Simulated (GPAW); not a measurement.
# VS2 monolayer: from the magnetic state to anisotropy

One collinear state of VS2 monolayer is converged, and its anisotropy computed from it.

Method: PBE with U = 1.92 eV on V d; plane waves with GPAW's PAW setups, scalar-relativistic, in GPAW 26.7.0.

## 1. The structure

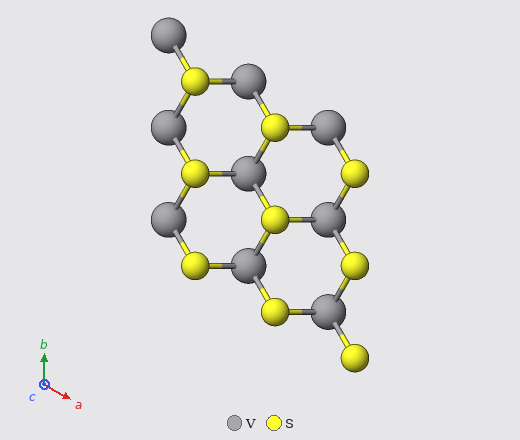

Start, viewed from above; vanadium grey, sulfur yellow. 3×3×1 cells are drawn.

The cell holds 3 atoms: 1 V and 2 S. Cell: a = 3.188 Å, b = 3.188 Å, c = 17.962 Å, α = 90.0°, β = 90.0°, γ = 120.0°. It derives from VS2. one layer cut from the bulk crystal, unrelaxed, 15 A of vacuum. Vacuum lies along c.

The settings of this session are not all sound (see the inputs), so it shows what such settings give, not the properties of the crystal.

## 2. The magnetic state

All later steps read the density of this run. A Hubbard U of customary size acts on the open shell; it was not fitted to this crystal.

The input, order1.py:

```python
import json
import numpy as np
from ase import Atoms
from ase.parallel import paropen, parprint
from gpaw import GPAW

atoms = Atoms(['V', 'S', 'S'],
    cell=[[3.187818, 0.0, 0.0],
         [-1.593909, 2.760731, 0.0],
         [0.0, 0.0, 17.961665]],
    scaled_positions=[[0.333333, 0.666667, 0.5],
         [0.666667, 0.333333, 0.582444],
         [0.666667, 0.333333, 0.417556]],
    pbc=True,
    magmoms=[2.0, 0.0, 0.0])
atoms.calc = GPAW(mode={'name': 'pw', 'ecut': 550},
    xc='PBE',
    kpts={'size': (4, 4, 1), 'gamma': True},
    occupations={'name': 'fermi-dirac', 'width': 0.02},
    convergence={'density': 0.0001, 'energy': 1e-05},
    maxiter=200,
    setups={'V': ':d,1.92'},
    txt='order1.txt')
e = atoms.get_potential_energy(force_consistent=True)
res = {'free_energy': e, 'energy_sigma0': atoms.get_potential_energy(), 'fermi_energy': atoms.calc.get_fermi_level()}
res['moments'] = atoms.get_magnetic_moments().tolist()
res['total'] = atoms.get_magnetic_moment()
parprint('site moments (muB):', np.round(res['moments'], 3))
parprint(f"total moment: {res['total']:.3f} muB")
parprint(f'free energy: {e:.6f} eV')
atoms.calc.write('order1.gpw')
with paropen('results.json', 'w') as f:
    json.dump(res, f)
```

Run with:

```
$ OMP_NUM_THREADS=1 python3 order1.py > order1.log
```

The log of the run:

```text
site moments (muB): [ 1.041 -0.082 -0.082]
total moment: 1.000 muB
free energy: -17.393749 eV

--- order1.txt ---
Input parameters:
  mode=PW(ecut=550),
  convergence={'density': 0.0001, 'energy': 1e-05},
  kpts=MonkhorstPack(size=(4, 4, 1), gamma=True),
  maxiter=200,
  occupations=Occupations(name='fermi-dirac', width=0.02),
  setups={'V': ':d,1.92'},
  xc=XC(name='PBE')

Diagonalizing LCAO Hamiltonian
Converting LCAO to pw mode

           S

        V

           S

Atoms  # Å, Bohr magnetons
|   | symbol |         x |        y |         z |    initial magnetic moments |
|---|--------|-----------|----------|-----------|-----------------------------|
| 0 |      V | -0.000002 | 1.840488 |  8.980832 | ( 0.0000,  0.0000,  2.0000) |
| 1 |      S |  1.593911 | 0.920243 | 10.461664 | ( 0.0000,  0.0000,  0.0000) |
| 2 |      S |  1.593911 | 0.920243 |  7.500001 | ( 0.0000,  0.0000,  0.0000) |

Unit cell  # Å
| periodic |         x |        y |         z |   lengths |     angles |
|----------|-----------|----------|-----------|-----------|------------|
|      yes |  3.187818 | 0.000000 |  0.000000 |  3.187818 |  90.000000 |
|      yes | -1.593909 | 2.760731 |  0.000000 |  3.187818 |  90.000000 |
|      yes |  0.000000 | 0.000000 | 17.961665 | 17.961665 | 120.000003 |

Number of symmetries: 2

BZ-sampling:
  Number of BZ points: 16
  Number of IBZ points: 10

  Monkhorst-Pack size: [4, 4, 1]
  Monkhorst-Pack shift: [0.125, 0.125, 0.0]

Plane wave coefficients: 4664
Cutoff: 550.0 eV

Spin-components: 2 (collinear spins)
Bands:           21
Projectors:      16
Spin-degeneracy: 1
Datatype:        complex128

Parallelization:
  kpt:    1
  domain: 1
  band:   1

Density:
  Valence electrons: 25.0
  Components: 2
  Grid points: [18 18 98]
  Charge: 0.0  # |e|

Potential:
  Grid points: [18 18 98]

[... setups left out ...]
Reference energy: -47535.735357  # eV

eigensolver:
  PPCG
  Converge bands: occupied
  niter=2

density mixing:
  MSR1-Mixer
  Pratt-step length: 0.05
  Maximum mixing coefficient: 0.75
  Old densities: 10
  SVD Regularization: 0.005
  Good broyden scale: 1.0
  Trust region scale: 1.0
  Backstep threshold: 4.0
  History deletion threshold: 6.0
  Fourier metric: weight=20.0, sigma=0.015

occupation numbers:
  Fermi-Dirac:
    width: 0.0200  # eV

poisson solver:
  ecut: 4400.0  # eV

xc functional:
  name: PBE with 2 nearest neighbor stencil

convergence criteria:
- Maximum integral of absolute [dens]ity change: 0.0001 electrons / valence electron
- Maximum [total energy] change in last 3 cyles: 1e-05 eV / valence electron
- Maximum integral of absolute [eigenst]ate change: 4e-08 eV^2 / valence electron
maximum number of iterations: 200

SCF iterations
|iter     |      energy | eigst |  dens |  magmom |
|---------|-------------|-------|-------|---------|
|iter:   1|       0s |  -17.657604 | +0.37 |       |  +2.0017|
|iter:   2|       3s |  -17.579517 | -0.75 | -0.94 |  +1.9516|
|iter:   3|       6s |  -17.382573 | -1.19 | -0.98 |  +1.5493|
|iter:   4|       9s |  -17.364352 | -1.82 | -1.23 |  +1.2898|
|iter:   5|      12s |  -17.374334 | -2.27 | -1.51 |  +1.1845|
|iter:   6|      15s |  -17.387801 | -2.73 | -1.68 |  +0.9990|
|iter:   7|      18s |  -17.392212 | -3.27 | -2.25 |  +0.9880|
|iter:   8|      21s |  -17.393552 | -3.75 | -2.43 |  +0.9945|
|iter:   9|      24s |  -17.393731 | -4.24 | -2.88 |  +1.0007|
|iter:  10|      27s |  -17.393745c| -5.02 | -3.51 |  +1.0005|
|iter:  11|      30s |  -17.393748c| -5.50 | -3.91 |  +1.0000|
|iter:  12|      33s |  -17.393749c| -6.15 | -4.47c|  +1.0000|
|iter:  13|      36s |  -17.393749c| -6.54 | -4.83c|  +1.0000|
|iter:  14|      38s |  -17.393749c| -7.01 | -5.36c|  +1.0000|
|iter:  15|      40s |  -17.393749c| -7.36 | -5.99c|  +1.0000|
|iter:  16|      42s |  -17.393749c| -7.72c| -6.44c|  +1.0000|

Converged in 16 steps
Energy contributions relative to reference atoms: (reference = -47535.735357)

Energy contributions:
  Kinetic:          11.218984
  Coulomb:         -13.222077
  Zero:              0.299323
  External:          0.000000
  Xc:              -15.689978
  Entropy:          -0.000000
  Spinorbit:         0.000000
  ----------------------------
  Free energy:     -17.393749
  Extrapolated:    -17.393749

dipole moment: (1.393947, -0.804798, 0.000003)  # |e|*Ang

Total magnetic moment: (0.000000, 0.000000, 1.000000)

Local magnetic moments
|        x |        y |         z |
|----------|----------|-----------|
| 0.000000 | 0.000000 |  1.041462 |  # V    0
| 0.000000 | 0.000000 | -0.081937 |  # S    1
| 0.000000 | 0.000000 | -0.081937 |  # S    2

Fermi level: -1.798
Eigenvalues  # (at kpt = [0.000, 0.000, 0.000])
| band index |      eig [eV] | occ [0-1] |      eig [eV] | occ [0-1] |
|------------|---------------|-----------|---------------|-----------|
|          0 |       -67.068 |     1.000 |       -65.988 |     1.000 |
|        ... |               |           |               |           |
|          5 |       -14.636 |     1.000 |       -14.736 |     1.000 |
|          6 |        -7.259 |     1.000 |        -6.920 |     1.000 |
|          7 |        -4.212 |     1.000 |        -3.453 |     1.000 |
|          8 |        -4.211 |     1.000 |        -3.452 |     1.000 |
|          9 |        -3.304 |     1.000 |        -3.355 |     1.000 |
|         10 |        -3.079 |     1.000 |        -2.698 |     1.000 |
|         11 |        -3.078 |     1.000 |        -2.698 |     1.000 |
|         12 |        -2.126 |     1.000 |        -0.198 |     0.000 |
|         13 |         0.571 |     0.000 |         0.824 |     0.000 |
|         14 |         0.571 |     0.000 |         0.824 |     0.000 |
|         15 |         0.692 |     0.000 |         1.344 |     0.000 |
|         16 |         0.693 |     0.000 |         1.345 |     0.000 |
|         17 |         3.428 |     0.000 |         3.541 |     0.000 |
|         18 |         3.846 |     0.000 |         3.857 |     0.000 |
|         19 |         4.443 |     0.000 |         4.614 |     0.000 |
|         20 |         4.938 |     0.000 |         5.235 |     0.000 |

Gap: 0.679 eV
Transition (v -> c):
  (s=0, k=0, n=12, [0.00, 0.00, 0.00]) -> (s=1, k=2, n=12, [0.00, 0.50, 0.00])
Direct/indirect transitions are different
Direct gap: 1.381 eV
Transition at: (s=0->1, k=2, n=12, [0.00, 0.50, 0.00])
```

It took 48 s on 1 MPI rank of Arm Neoverse V2, shared host; peak memory 0.24 GiB.

Spin moment in the augmentation sphere by atom:

```csv
atom,spin moment in the augmentation sphere (μB)
V1,1.04
S2,-0.08
S3,-0.08
```

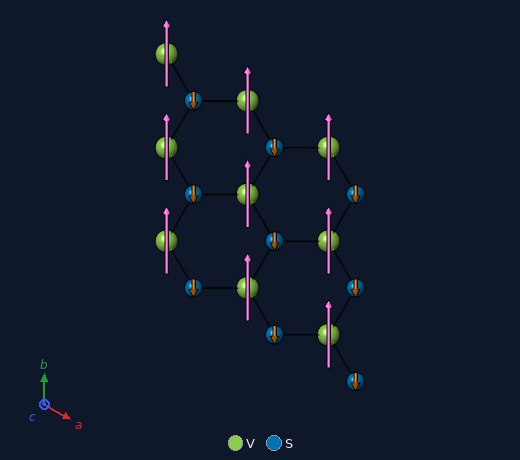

Spin moment in the augmentation sphere as arrows, the longest 1.04 μB. Up and down stand for the sign. Arrows give size and sign along the axis of quantisation, drawn up and down the page. Each arrow also spans its atom, so small moments look longer than they are. The two directions have two colours. 3×3×1 cells are drawn.

Read from the output:

```
magnetization : 1 μB
final state   : ferromagnetic
```

After 16 cycles the largest moment stands at 1.04 μB.

## 3. More states at fixed density

The steps that follow sum over empty states, which the ground-state run does not converge; 23 states a spin are converged here at the frozen density and written with their wave functions.

It starts from the saved density of the lowest of the states tried.

The input, nscf.py:

```python
from gpaw import GPAW

calc = GPAW('order1.gpw').fixed_density(
    kpts={'size': (6, 6, 1), 'gamma': True},
    nbands=27,
    convergence={'bands': 23, 'eigenstates': 1e-9},
    parallel={'domain': 1},
    txt='nscf.txt')
calc.write('nscf.gpw', mode='all')
```

Run with:

```
$ OMP_NUM_THREADS=1 python3 nscf.py > nscf.log
```

The log of the run:

```text
Input parameters:
  mode=PW(ecut=550),
  convergence={'bands': 23, 'eigenstates': 1e-09},
  gpts=array([18, 18, 98]),
  kpts=MonkhorstPack(size=(6, 6, 1), gamma=True),
  maxiter=200,
  nbands=27,
  occupations=Occupations(name='fermi-dirac', width=0.02),
  parallel={'domain': 1},
  setups={'V': ':d,1.92'},
  xc=XC(name='PBE')
```

Run time: 2 min. Hardware: 1 MPI rank; peak memory 0.32 GiB.

## 4. Easy axis by the force theorem

Spin–orbit coupling is added in the basis of the saved states for each direction of the moments. The change in the band energy is the anisotropy energy, with no new self-consistent run.

The input, anisotropy.py:

```python
import json
import numpy as np
from ase.parallel import paropen, parprint
from gpaw import GPAW
from gpaw.spinorbit import soc_eigenstates

calc = GPAW('nscf.gpw')
angles = [[0.0, 0.0], [90.0, 0.0], [90.0, 90.0]]  # theta, phi in degrees
res = {'rows': []}
for scale in [1.0]:
    e0 = None
    for theta, phi in angles:
        soc = soc_eigenstates(calc, n2=23, scale=scale, theta=theta, phi=phi)
        e = soc.calculate_band_energy()
        e0 = e if e0 is None else e0
        orbital = soc.get_orbital_magnetic_moments()
        res['rows'].append([scale, theta, phi, 1000 * (e - e0), orbital.tolist()])
        parprint(f'scale {scale} theta {theta:6.1f} phi {phi:6.1f}  dE = {1000 * (e - e0):9.4f} meV  |L| =', np.round(np.linalg.norm(orbital, axis=1), 4))
with paropen('results.json', 'w') as f:
    json.dump(res, f)
```

Run with:

```
$ OMP_NUM_THREADS=1 python3 anisotropy.py > anisotropy.log
```

The log of the run:

```text
scale 1.0 theta    0.0 phi    0.0  dE =    0.0000 meV  |L| = [0.0071 0.0004 0.0004]
scale 1.0 theta   90.0 phi    0.0  dE =   -0.1027 meV  |L| = [0.0057 0.0005 0.0005]
scale 1.0 theta   90.0 phi   90.0  dE =   -0.1027 meV  |L| = [0.0057 0.0005 0.0005]
```

Run time: 1.6 s. Hardware: 1 MPI rank; peak memory 0.16 GiB.

Theta from the Cartesian z axis, phi from x; spin up lies along the direction. Anisotropy, by row:

```csv
spin-orbit scale,theta (degrees),phi (degrees),band energy less that along z (meV a cell),orbital moment of atom 1 along the direction (μB),sum of orbital moments along the direction (μB a cell)
1,0,0,0,-0.007135,-0.007935
1,90,0,-0.1027,-0.005652,-0.006608
1,90,90,-0.1027,-0.005654,-0.006613
```

## 5. Summary of results

```json
{
 "state": "ferromagnetic",
 "largest site moment": "1.04 μB",
 "spread of the directions' energies": "0.103 meV a cell",
 "easiest direction tried": "the plane normal to z"
}
```

In words: About the ferromagnetic state the directions differ by 0.103 meV a cell, with the plane normal to z easiest. The anisotropy comes from the force theorem at a frozen potential; it needs a check on a finer mesh, and shape anisotropy is not in it. Under a U a part-filled d shell can order its orbitals; no such lower state was searched for, and the cell's symmetry can forbid it.

[Logs and program files are shortened in this print: banners, set-up blocks, solver, clock and traceback lines can be left out without a mark of their own.]

[Logs are printed without paths, hosts, clocks, repeated set-up lines and the standing remarks that a program may print on its own settings, such as how far it seeks lower states.]

[Hosts, paths, dates, database ids (printed as entryN), source tags and the programs' standing remarks are cut or masked in the printed files.]

[Where a cell is said to come from a database of computed structures, the database is the Materials Project.]
